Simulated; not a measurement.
# A sum rule for ZnSe

Stilleite (ZnSe), space group F4̄3m (No. 216); a = 5.634 Å. The response was computed with PBEsol, from independent transitions between the bands, on a mesh of 10 × 10 × 10 k-points with the bands interpolated in between, with Gaussian lines of 0.17 eV full width.

By the Kramers–Kronig relation, ε₂ at all energies fixes ε₁ at zero, which with the ions held still is ε∞.

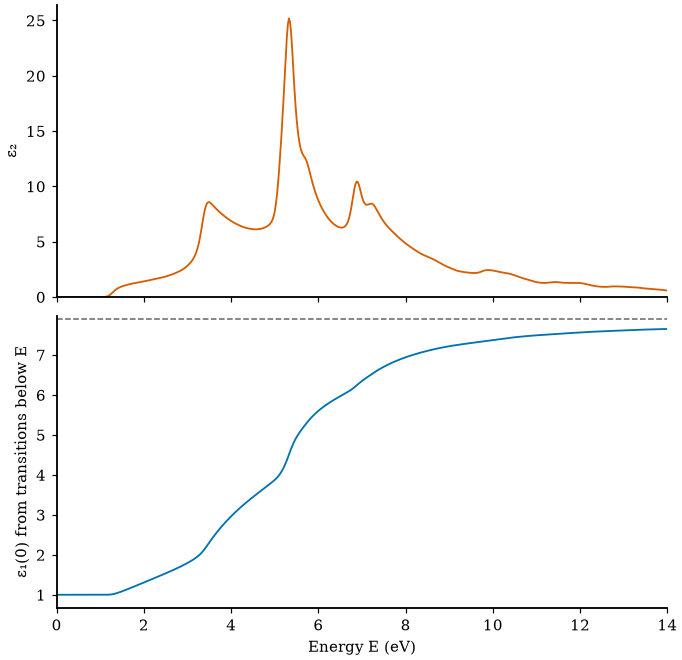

The lower curve adds up the transitions by ε₁(0) = 1 + (2/π) ∫ ε₂(E)/E dE, from zero to the energy on the axis. The dashed line marks where the run's own curve of ε₁ starts, 7.90. Half of what exceeds 1 is reached at 5.3 eV; transitions above 8 eV add 0.96. The integral ends at 7.65, so a small part comes from transitions beyond the plot. Weighted with E instead of 1/E, the same integral counts electrons: up to 14 eV it comes to 7.3 electrons for each ZnSe.

Without local fields ε∞ as a rule comes out larger than with them. The attraction between electron and hole is left out; it would move strength to lower energies. PBEsol as a rule gives too small a gap, and with it too large a dielectric constant.

The run (SCF, optical response and bands, PBEsol, ZnSe, 2 atoms, k-mesh 7×7×7, cutoff 420 eV, dense mesh 10×10×10) took 9.1 s on 4 threads of Arm Neoverse V2, shared host.
